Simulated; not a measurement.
# Band structure of AgBr

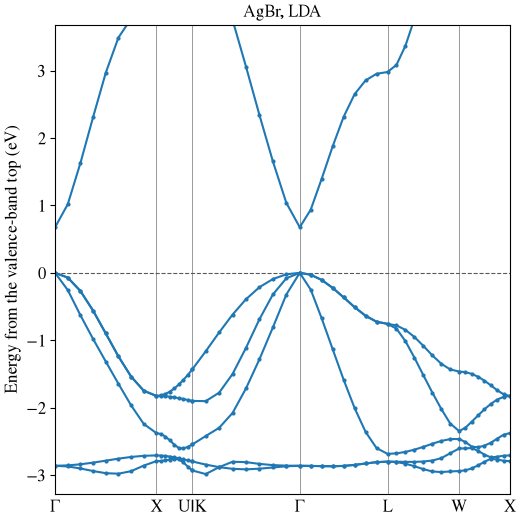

AgBr in the cubic space group F4̄3m; a = 6.029 Å. The plot shows bands taken from an LDA calculation by the program (a plane-wave cutoff of 420 eV and 8 × 8 × 8 k-points). Dots are the computed points. Zero is the top of the valence band.

Both band edges lie at Γ on this path. The gap is 0.68 eV and direct on this path, to within 0.01 eV. The uppermost set of filled bands, five in number, spans 3.0 eV on these lines. LDA as a rule gives too small a gap, so the measured one is probably larger. The run leaves out spin–orbit coupling, which splits some of these bands by up to a few tenths of an eV. This is not the usual form of AgBr, which has the space group Fm3̄m.

Wall times of the underlying runs (LDA, AgBr, 2 atoms, k-mesh 8×8×8, cutoff 420 eV), all on 2 threads of Arm Neoverse V2, shared host:

| run | dense mesh | wall time |
| --- | --- | --- |
| cell relaxation | – | 2.9 s |
| SCF, dense-mesh levels and bands, from a saved state | 20×20×20 | 12 s |
